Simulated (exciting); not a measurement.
Consider LuF3, space group P-3m1.

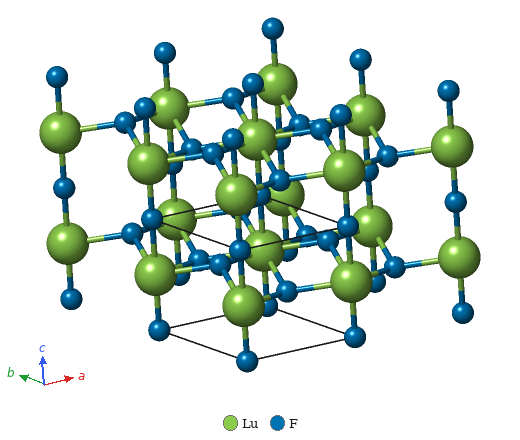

The structure (lutetium green, fluorine blue). 2×2×2 cells are drawn. Some periodic images of atoms are drawn too.

```xyz
4
Lattice="3.8159 0.0000 0.0000 -1.9079 3.3047 0.0000 0.0000 0.0000 4.2072" Properties=species:S:1:pos:R:3 pbc="T T T"
Lu    0.0000    0.0000    2.1036
F     0.0000    0.0000    0.0000
F     1.9079    1.1016    1.6408
F     0.0000    2.2031    2.5663
```

Absorber: atom 2, with 2 Lu at 2.10 Å (linear, site symmetry -3m). Method: exciting, all-electron LAPW+lo, LDA, exchange and screened direct term (singlet BSE), 4×4×4 shifted k points, 25 conduction bands, |G+q| up to 3 bohr⁻¹, full RPA screening with nempty = 48, Lorentzian half width 0.45 eV.

Q: Predict the F K near-edge structure at this level.

Bound core exciton? Yes on this mesh: the first bright state (over 5 % of the brightest) lies at -1.50 eV from the Kohn–Sham onset and at -1.91 eV from the lowest bare transition of its own mesh. Maxima (height): -1.5 eV (1.00), 2.3 eV (0.73), 4.1 eV (0.37), 8.9 eV (0.22) and 13.9 eV (0.22).

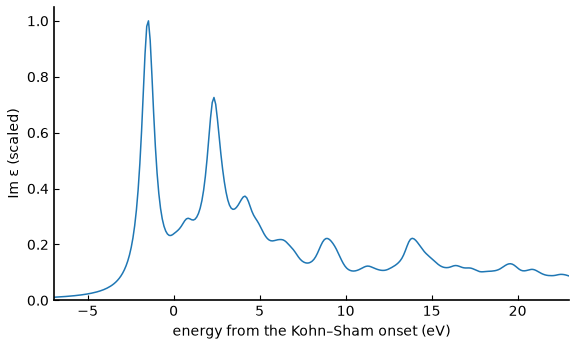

Energy from the Kohn–Sham onset, core level to the lowest empty state found on the meshes used; Im ε in relative units.

With 64 k points the binding energies are rough, and fine structure above the first lines is partly noise of the mesh. The kernel cutoff is low for a compact core orbital, so the effect of exchange is a lower bound. The zero comes from the unshifted 4×4×4 ground-state mesh; it is exact only where the band minimum lies on that mesh. The Kohn–Sham onset, 654 eV, is no photon energy: the scale needs a rigid shift. No quasiparticle correction widens the gap or stretches the bands. Vibrations and energy-dependent lifetimes are left out. The structure is a Materials Project entry, computed there, and may be a hypothetical form.

Wall times of the underlying runs (exciting, LDA, LAPW, LuF3, 4 atoms, k-mesh 4×4×4), all on 4 MPI ranks of Intel Xeon at 2.70GHz, shared host:

| run | empty bands | wall time |
| --- | --- | --- |
| SCF | – | 60 s |
| core-level BSE, from stored matrix elements | 25 | 15 min |

Each time is that of one step. Some steps read the files of earlier runs, which need not all be listed here.

[Banner, clock and machine lines of the logs are left out without a mark of their own.]

[Logs are printed without paths, hosts, clocks, repeated set-up lines and the standing remarks that a program may print on its own settings, such as how far it seeks lower states.]

[Hosts, paths, dates, database ids (printed as entryN), source tags and the programs' standing remarks are cut or masked in the printed files.]
